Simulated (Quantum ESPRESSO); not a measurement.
# Infrared spectrum of BaS from first principles

BaS, cubic, space group Fm3̄m (No. 225), a = 6.285 Å. Zone-centre modes computed with LDA in Quantum ESPRESSO (a plane-wave cutoff of 776 eV and 6 × 6 × 6 k-points), at the computed lattice constants. Each line is drawn with a width of 4 cm⁻¹, chosen for the plot; the lines are those of transverse modes, and the longitudinal ones of polar modes lie higher.

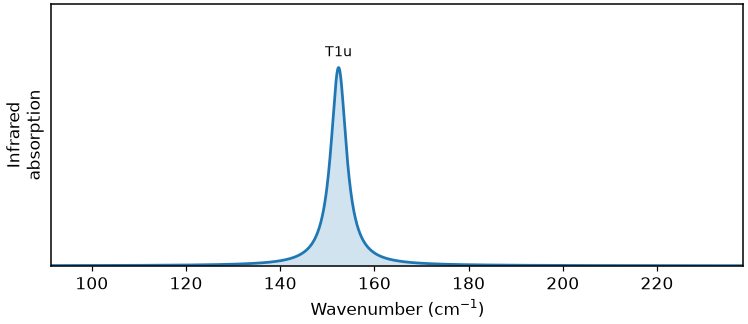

With two atoms in the primitive cell there are 3 optical modes. The two transverse ones lie at 152.4 cm⁻¹; the longitudinal one is lifted by its electric field.

Measured cost of this study's runs, whether or not they are used above (LDA, BaS, 2 atoms, k-mesh 6×6×6, cutoff 57 Ry), on shared hosts:

| program | run | hardware | wall time |
| --- | --- | --- | --- |
| Quantum ESPRESSO's pw.x | SCF | 4 MPI ranks of Arm Neoverse V1 | 5 s |
| Quantum ESPRESSO's ph.x | phonons by linear response | 4 MPI ranks of Arm Neoverse V1 | 72 s |
| Quantum ESPRESSO's dynmat.x | zone-centre modes, IR and Raman | 1 thread of Arm Neoverse V1 | 0.47 s |

Each time is that of one step. Some steps read the files of earlier runs, which need not all be listed here.

[This study's Quantum ESPRESSO runs used version 7.5.]
